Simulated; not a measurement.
**H₄NO₂Sc: one molecule under many settings**

How do the results and run time of H₄NO₂Sc respond when the settings are drawn wide?

Program: an electronic-structure code, Gaussian basis. Level of theory: the settings change from run to run. These are calculated values, not measurements.

## 1. The geometry

An earlier PBE0-D4 in a triple-zeta def2 set relaxation fixed the geometry.

SMILES `[NH2][Sc]([OH])[OH]`, 8 atoms, charge 0, spin multiplicity 1.

Atoms are counted from 1 here; the program's logs count them from 0.

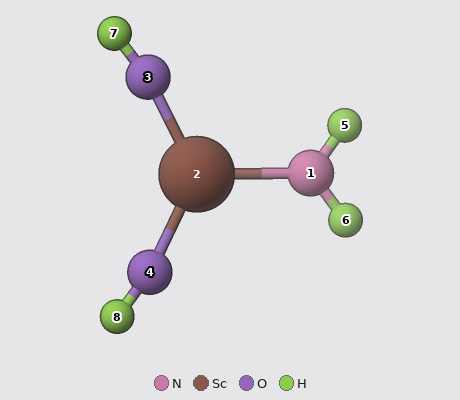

The geometry (nitrogen pink, scandium brown, oxygen purple, hydrogen green); atoms are numbered from 1 in the order of the file.

## 2. RPA/def2-TZVPD

This run has finite nuclei, correlated electrons set to all, the search for lower states set to light.

Contents of in.yaml:

```yaml
crystal:
  periodic: [false, false, false]
  atoms:
    - {symbol: N, position_ang: [-0.737988, 1.410868, -0.440180]}
    - {symbol: Sc, position_ang: [0.149461, -0.285688, 0.088807]}
    - {symbol: O, position_ang: [1.998007, -0.384584, -0.206852]}
    - {symbol: O, position_ang: [-0.956018, -1.607039, 0.827832]}
    - {symbol: H, position_ang: [-0.287588, 2.218582, -0.850809]}
    - {symbol: H, position_ang: [-1.722722, 1.624543, -0.347831]}
    - {symbol: H, position_ang: [2.921291, -0.601975, -0.285857]}
    - {symbol: H, position_ang: [-1.364443, -2.374717, 1.214881]}
basis:
  gaussian: {orbitals: def2-TZVPD, nuclear_model: gaussian}
hamiltonian: {xc: {name: HF}}
correlation: {method: rpa, electrons: all}
scf: {lower_state_search: light}
```

Command:

```bash
$ dft run in.yaml --threads 4 --pin off --events-out ev --progress --plain --max-ram 10444MiB
```

The log of the run:

```text
Functional definition: HF
  name "HF"
  cite "Fock, Z. Phys. 61, 126 (1930) doi:10.1007/BF01340294"
  parent pbe
  exchange = exact_x
  correlation = 0
1486 factors; integrals over basis functions are off by at most 1.1e-3 eV
mean field evaluation 1: about -26291.7516 eV, gradient 7.2e1 eV
mean field evaluation 2: about -26291.7721 eV, gradient 7.2e1 eV
mean field evaluation 4: about -26300.7391 eV, gradient 3.2e0 eV
mean field evaluation 8: about -26300.7883 eV, gradient 4.3e-1 eV
mean field -26300.78902750 eV, -966.5361694456 hartree, gradient 2.0e-6 eV, S^2 0.000000; 0 other end points of the search recorded, 0 dependent functions left out
reference -26300.78902750 eV, -966.5361694456 hartree; 24, 24 occupied and 177, 177 virtual orbitals, 1486 factors
Total energy: -26334.28606638 eV, -967.7671629192 hartree
```

Run time: 4 s. Hardware: 4 threads of Arm Neoverse V2, shared host; peak memory 0.52 GiB.

## 3. B97/aug-cc-pVDZ

Set apart from the defaults: atoms shaken by 0.15 Å, finite nuclei.

Contents of in.yaml:

```yaml
crystal:
  periodic: [false, false, false]
  atoms:
    - {symbol: N, position_ang: [-0.660201, 1.562617, -0.114527]}
    - {symbol: Sc, position_ang: [0.223029, -0.351324, 0.271458]}
    - {symbol: O, position_ang: [2.015511, -0.535259, -0.317831]}
    - {symbol: O, position_ang: [-1.014282, -1.767862, 0.625924]}
    - {symbol: H, position_ang: [-0.528805, 1.973257, -1.102133]}
    - {symbol: H, position_ang: [-1.804720, 1.609836, -0.261000]}
    - {symbol: H, position_ang: [3.064125, -0.474194, -0.395205]}
    - {symbol: H, position_ang: [-1.098872, -2.601513, 1.106022]}
basis:
  gaussian: {orbitals: aug-cc-pVDZ, nuclear_model: gaussian}
hamiltonian: {xc: {name: B97}}
output: {forces: true}
```

Launched as before.

The log of the run:

```text
Functional definition: B97
  name "B97"
  cite "Becke, J. Chem. Phys. 107, 8554 (1997) doi:10.1063/1.475007"
  parameter cx = 0.1943
  parameter cx0 = 0.8094
  parameter cx1 = 0.5073
  parameter cx2 = 0.7481
  parameter css0 = 0.1737
  parameter css1 = 2.3487
  parameter css2 = -2.4868
  parameter cos0 = 0.9454
  parameter cos1 = 0.7471
  parameter cos2 = -4.5961
  exchange = spin_sum(e_x_unif_s*poly(b97_u_x, cx0, cx1, cx2)) + cx*exact_x
  correlation = spin_sum(e_c_pw_same_spin*poly(b97_u_same, css0, css1, css2))
      + integral(e_c_pw_opposite_spin*poly(b97_u_opposite, cos0, cos1, cos2))
1423 factors; their error is unknown
mean field evaluation 1: about -26328.3004 eV, gradient 1.1e2 eV
mean field evaluation 2: about -26095.6542 eV, gradient 3.6e2 eV
mean field evaluation 4: about -26348.8496 eV, gradient 2.0e1 eV
mean field evaluation 8: about -26349.7927 eV, gradient 1.8e-1 eV
mean field evaluation 16: about -26349.8745 eV, gradient 5.3e-4 eV
mean field -26349.87453804 eV, -968.3400286865 hartree, gradient 2.4e-5 eV, S^2 0.000000; 0 other end points of the search recorded, 0 dependent functions left out
the calculation of the forces begins
reference -26349.87458030 eV, -968.3400302396 hartree; 24, 24 occupied and 140, 140 virtual orbitals, 1423 factors
Total energy: -26349.87458030 eV, -968.3400302396 hartree
Atom 0 at    -0.660201     1.562617    -0.114527 Å, force    -3.304527    -0.386843    -2.647243 eV/Å
Atom 1 at     0.223029    -0.351324     0.271458 Å, force    -0.623035     1.145320    -0.595424 eV/Å
Atom 2 at     2.015511    -0.535259    -0.317831 Å, force     3.508212     0.212534     0.012488 eV/Å
Atom 3 at    -1.014282    -1.767862     0.625924 Å, force     0.372915    -0.011039     0.433751 eV/Å
Atom 4 at    -0.528805     1.973257    -1.102133 Å, force     0.717865    -0.463304     1.671595 eV/Å
Atom 5 at    -1.804720     1.609836    -0.261000 Å, force     3.216969    -0.463849     1.208906 eV/Å
Atom 6 at     3.064125    -0.474194    -0.395205 Å, force    -3.857888    -0.251352     0.230841 eV/Å
Atom 7 at    -1.098872    -2.601513     1.106022 Å, force    -0.030510     0.218533    -0.314913 eV/Å
Dipole moment:     0.298642    -0.293303     0.213373 e Å
```

It took 6 s on 4 threads of Arm Neoverse V2, shared host; peak memory 0.49 GiB.

Largest force 4.252 eV/Å, dipole 2.26 D.

## 4. r2SCAN50/cc-pVTZ-DK

Contents of in.yaml:

```yaml
crystal:
  periodic: [false, false, false]
  atoms:
    - {symbol: N, position_ang: [-0.737988, 1.410868, -0.440180]}
    - {symbol: Sc, position_ang: [0.149461, -0.285688, 0.088807]}
    - {symbol: O, position_ang: [1.998007, -0.384584, -0.206852]}
    - {symbol: O, position_ang: [-0.956018, -1.607039, 0.827832]}
    - {symbol: H, position_ang: [-0.287588, 2.218582, -0.850809]}
    - {symbol: H, position_ang: [-1.722722, 1.624543, -0.347831]}
    - {symbol: H, position_ang: [2.921291, -0.601975, -0.285857]}
    - {symbol: H, position_ang: [-1.364443, -2.374717, 1.214881]}
basis:
  gaussian: {orbitals: cc-pVTZ-DK}
hamiltonian: {xc: {name: r2SCAN50}}
```

Launched as before.

The log of the run:

```text
Functional definition: r2SCAN50
  name "r2SCAN50"
  cite "Bursch, Neugebauer, Ehlert & Grimme, J. Chem. Phys. 156, 134105 (2022) doi:10.1063/5.0086040"
  cite "Furness, Kaplan, Ning, Perdew & Sun, J. Phys. Chem. Lett. 11, 8208 (2020) doi:10.1021/acs.jpclett.0c02405"
  cite "Furness, Kaplan, Ning, Perdew & Sun, J. Phys. Chem. Lett. 11, 9248 (2020) doi:10.1021/acs.jpclett.0c03077"
  parent r2scan
  parameter a = 0.5
  parameter k0 = 0.174
  parameter k1 = 0.065
  parameter a1 = 4.9479
  exchange = (1 - a)*r2scan_x(k0 = k0, k1 = k1, a1 = a1) + a*exact_x
  correlation = r2scan_c
1452 factors; their error is unknown
mean field evaluation 1: about -26436.8036 eV, gradient 8.9e1 eV
mean field evaluation 2: about -26423.4063 eV, gradient 1.2e2 eV
mean field evaluation 4: about -26450.5224 eV, gradient 2.5e0 eV
mean field evaluation 8: about -26450.5376 eV, gradient 2.7e-2 eV
mean field evaluation 16: about -26450.6571 eV, gradient 2.1e-5 eV
mean field -26450.65706166 eV, -972.0437181166 hartree, gradient 2.1e-5 eV, S^2 0.000000; 0 other end points of the search recorded, 0 dependent functions left out
reference -26450.65707827 eV, -972.0437187273 hartree; 24, 24 occupied and 190, 190 virtual orbitals, 1452 factors
Total energy: -26450.65707827 eV, -972.0437187273 hartree
Relativity: scalar
```

Run time: 3.6 s. Hardware: 4 threads of Arm Neoverse V2, shared host.

## 5. PBEsol/6-31G

This run has charge +1, multiplicity 2, restricted open-shell orbitals.

in.yaml, as its differences from that of step 4:

```diff
@@ -12,3 +12,6 @@
 basis:
-  gaussian: {orbitals: cc-pVTZ-DK}
-hamiltonian: {xc: {name: r2SCAN50}}
+  gaussian: {orbitals: 6-31G}
+total_charge: 1
+magnetization: {spin_polarized: false, initial_magnetization: 1}
+hamiltonian: {xc: {name: PBEsol}}
+output: {forces: true}
```

Launched as before.

The log of the run:

```text
Functional definition: PBEsol
  name "PBEsol"
  cite "Perdew et al., Phys. Rev. Lett. 100, 136406 (2008) doi:10.1103/PhysRevLett.100.136406"
  cite "Perdew, Burke & Ernzerhof, Phys. Rev. Lett. 77, 3865 (1996) doi:10.1103/PhysRevLett.77.3865"
  parent pbesol
  exchange = pbesol_x
  correlation = pbesol_c
810 factors; integrals over basis functions are off by at most 4.6e-4 eV
mean field evaluation 1: about -26255.6344 eV, gradient 1.3e2 eV
mean field evaluation 2: about -26255.6062 eV, gradient 1.3e2 eV
mean field evaluation 4: about -26266.5491 eV, gradient 9.7e1 eV
mean field evaluation 8: about -26279.6694 eV, gradient 4.1e1 eV
mean field evaluation 16: about -26286.3933 eV, gradient 8.4e-2 eV
mean field evaluation 32: about -26196.6015 eV, gradient 6.0e1 eV
mean field evaluation 64: about -26286.3251 eV, gradient 4.8e0 eV
mean field evaluation 96: about -26286.3039 eV, gradient 3.0e-1 eV
mean field evaluation 128: about -26236.6642 eV, gradient 6.0e1 eV
mean field -26286.39346859 eV, -966.0071424134 hartree, gradient 1.8e-6 eV, S^2 0.750000; 9 other end points of the search recorded, 0 dependent functions left out
the calculation of the forces begins
reference -26286.39355207 eV, -966.0071454810 hartree; 24, 23 occupied and 40, 41 virtual orbitals, 810 factors
Total energy: -26286.39355207 eV, -966.0071454810 hartree
Atom 0 at    -0.737988     1.410868    -0.440180 Å, force    -0.450369     0.861060    -0.268084 eV/Å
Atom 1 at     0.149461    -0.285688     0.088807 Å, force     1.302203    -2.490140     0.776227 eV/Å
Atom 2 at     1.998007    -0.384584    -0.206852 Å, force    -2.196135     0.367991     0.249371 eV/Å
Atom 3 at    -0.956018    -1.607039     0.827832 Å, force     1.098684     1.731057    -0.904743 eV/Å
Atom 4 at    -0.287588     2.218582    -0.850809 Å, force     0.626369     0.878772    -0.471897 eV/Å
Atom 5 at    -1.722722     1.624543    -0.347831 Å, force    -1.159176     0.139820     0.154061 eV/Å
Atom 6 at     2.921291    -0.601975    -0.285857 Å, force     1.402771    -0.325239    -0.122346 eV/Å
Atom 7 at    -1.364443    -2.374717     1.214881 Å, force    -0.624348    -1.163323     0.587411 eV/Å
Dipole moment:    -0.213788     0.408215    -0.127095 e Å
```

Wall time 6 s (4 threads of Arm Neoverse V2, shared host).

Largest force 2.915 eV/Å.

## 6. revPBE/cc-pVDZ

Set apart from the defaults: multiplicity 3, the search for lower states set to full.

in.yaml, as its differences from that of step 5:

```diff
@@ -12,6 +12,6 @@
 basis:
-  gaussian: {orbitals: 6-31G}
-total_charge: 1
-magnetization: {spin_polarized: false, initial_magnetization: 1}
-hamiltonian: {xc: {name: PBEsol}}
+  gaussian: {orbitals: cc-pVDZ}
+magnetization: {spin_polarized: true, initial_magnetization: 2}
+hamiltonian: {xc: {name: revPBE}}
+scf: {lower_state_search: full}
 output: {forces: true}
```

Launched as before.

The log of the run:

```text
Functional definition: revPBE
  name "revPBE"
  cite "Zhang & Yang, Phys. Rev. Lett. 80, 890 (1998) doi:10.1103/PhysRevLett.80.890"
  cite "Perdew, Burke & Ernzerhof, Phys. Rev. Lett. 77, 3865 (1996) doi:10.1103/PhysRevLett.77.3865"
  parameter kappa = 1.245
  parameter beta = 0.06672455060314922
  exchange = pbe_x(kappa = kappa, mu = beta*pi^2/3)
  correlation = pbe_c(beta = beta)
1137 factors; their error is unknown
mean field evaluation 1: about -26329.7985 eV, gradient 6.4e1 eV
mean field evaluation 2: about -26070.4859 eV, gradient 1.8e2 eV
mean field evaluation 4: about -26336.5082 eV, gradient 4.4e1 eV
mean field evaluation 8: about -26341.9715 eV, gradient 2.5e1 eV
mean field evaluation 16: about -26346.2912 eV, gradient 8.7e-1 eV
mean field evaluation 32: about -26346.2525 eV, gradient 1.4e-6 eV
mean field evaluation 64: about -26345.2739 eV, gradient 1.2e1 eV
mean field evaluation 96: about -26346.0957 eV, gradient 1.9e0 eV
mean field evaluation 128: about -26346.1161 eV, gradient 1.0e0 eV
mean field evaluation 160: about -26307.7007 eV, gradient 5.6e1 eV
mean field evaluation 192: about -26314.9235 eV, gradient 8.1e1 eV
mean field evaluation 224: about -26346.2524 eV, gradient 8.0e-2 eV
mean field evaluation 256: about -26346.2924 eV, gradient 5.0e-1 eV
mean field -26346.25245637 eV, -968.2069196403 hartree, gradient 1.4e-6 eV, S^2 2.003187; 14 other end points of the search recorded, 0 dependent functions left out
the calculation of the forces begins
reference -26346.25254854 eV, -968.2069230276 hartree; 25, 23 occupied and 80, 82 virtual orbitals, 1137 factors
Total energy: -26346.25254854 eV, -968.2069230276 hartree
Atom 0 at    -0.737988     1.410868    -0.440180 Å, force    -0.766091     1.464692    -0.456622 eV/Å
Atom 1 at     0.149461    -0.285688     0.088807 Å, force     1.053051    -2.013651     0.627607 eV/Å
Atom 2 at     1.998007    -0.384584    -0.206852 Å, force     0.058273     0.243637    -0.109941 eV/Å
Atom 3 at    -0.956018    -1.607039     0.827832 Å, force    -0.246300     0.116930    -0.003116 eV/Å
Atom 4 at    -0.287588     2.218582    -0.850809 Å, force     0.350813     0.909013    -0.433934 eV/Å
Atom 5 at    -1.722722     1.624543    -0.347831 Å, force    -1.007658     0.346709     0.042354 eV/Å
Atom 6 at     2.921291    -0.601975    -0.285857 Å, force     0.967089    -0.249240    -0.074065 eV/Å
Atom 7 at    -1.364443    -2.374717     1.214881 Å, force    -0.409176    -0.818090     0.407716 eV/Å
Dipole moment:    -0.204054     0.389952    -0.121230 e Å
```

It took 14 s on 4 threads of Arm Neoverse V2, shared host.

Largest force 2.357 eV/Å, dipole 2.19 D, ⟨S²⟩ 2.003.

(Continued in part 2 of 2.)
